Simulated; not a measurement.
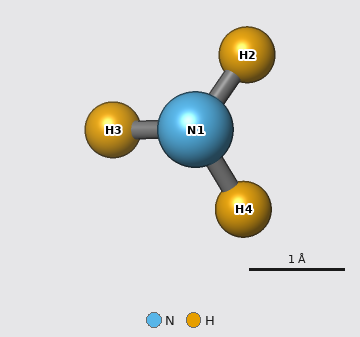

**Figure 1.** The input geometry (ball-and-stick view, seen at a tilt; atoms are numbered from 1 in the order of the input). Bond lengths as drawn: H–N 1.01 Å.

## Single-point calculation, with input and output: NH3

NH3, computed with RKS B97M-V/def2-TZVPP.

The geometry comes from this level: PBE0-D4/def2-TZVP.

**Input file**
```yaml
crystal:
  periodic: [false, false, false]
  atoms:
    - {symbol: N, position_ang: [-1.557443, 1.085240, 0.654240]}
    - {symbol: H, position_ang: [-1.552632, 1.830111, -0.031660]}
    - {symbol: H, position_ang: [-2.023073, 1.443684, 1.478867]}
    - {symbol: H, position_ang: [-2.138905, 0.343780, 0.283410]}
basis:
  gaussian: {orbitals: def2-TZVPP}
hamiltonian: {xc: {name: B97M-V}}
```

Hardware: 4 threads of Intel Xeon @ 2.50GHz, 180 GiB of memory available, shared host.

Run as:
```bash
dft run in.yaml --threads 4 --pin off --events-out ev --progress --plain --max-ram 9574MiB
```

**What the program printed**
```
Functional definition: B97M-V
  name "B97M-V"
  cite "Mardirossian & Head-Gordon, J. Chem. Phys. 142, 074111 (2015) doi:10.1063/1.4907719"
  cite "Becke, J. Chem. Phys. 107, 8554 (1997) doi:10.1063/1.475007"
  cite "Vydrov & Van Voorhis, J. Chem. Phys. 133, 244103 (2010) doi:10.1063/1.3521275"
  # Of w^i u^j: cxij and so on, Table III.
  parameter cx00 = 1.000
  parameter cx01 = 1.308
  parameter cx02 = 1.901
  parameter cx10 = 0.416
  parameter cx11 = 3.070
  parameter css00 = 1.000
  parameter css02 = -1.855
  parameter css10 = -5.668
  parameter css32 = -20.497
  parameter css42 = -20.364
  parameter cos00 = 1.000
  parameter cos01 = 1.573
  parameter cos03 = -6.298
  parameter cos10 = 2.535
  parameter cos32 = -6.427
  parameter b = 6.0
  parameter c = 0.01
  gx(w, u) = cx00 + cx01*u + cx02*u^2 + (cx10 + cx11*u)*w
  gss(w, u) = css00 + css02*u^2 + css10*w + (css32*w^3 + css42*w^4)*u^2
  gos(w, u) = cos00 + cos01*u + cos03*u^3 + cos10*w + cos32*w^3*u^2
  exchange = spin_sum(e_x_unif_s*gx(b97_w, b97_u_x))
  correlation = spin_sum(e_c_pw_mod_same_spin*gss(b97_w, b97_u_same))
      + integral(e_c_pw_mod_opposite_spin*gos(b97_w_opposite, b97_u_opposite)) + vv10(b, c)
332 factors; their error is unknown
mean field evaluation 1: about -1533.1867 eV, gradient 5.7e1 eV
mean field evaluation 2: about -1523.7865 eV, gradient 8.2e1 eV
mean field evaluation 4: about -1539.3919 eV, gradient 4.6e-1 eV
mean field evaluation 8: about -1539.3874 eV, gradient 2.1e-1 eV
mean field -1539.38744845 eV, -56.5714452961 hartree, gradient 4.5e-5 eV, S^2 0.000000; 0 other end points of the search recorded, 0 dependent functions left out
reference -1539.38748127 eV, -56.5714465024 hartree; 5, 5 occupied and 68, 68 virtual orbitals, 332 factors
Total energy: -1539.38748127 eV, -56.5714465024 hartree
```

**Key numbers**

- outcome: converged
- total energy: −1539.3875 eV
- SCF solution under orbital rotations: stable
- wall time: 2.2 s (CPU time 3.6 s)
- peak memory: 0.51 GiB
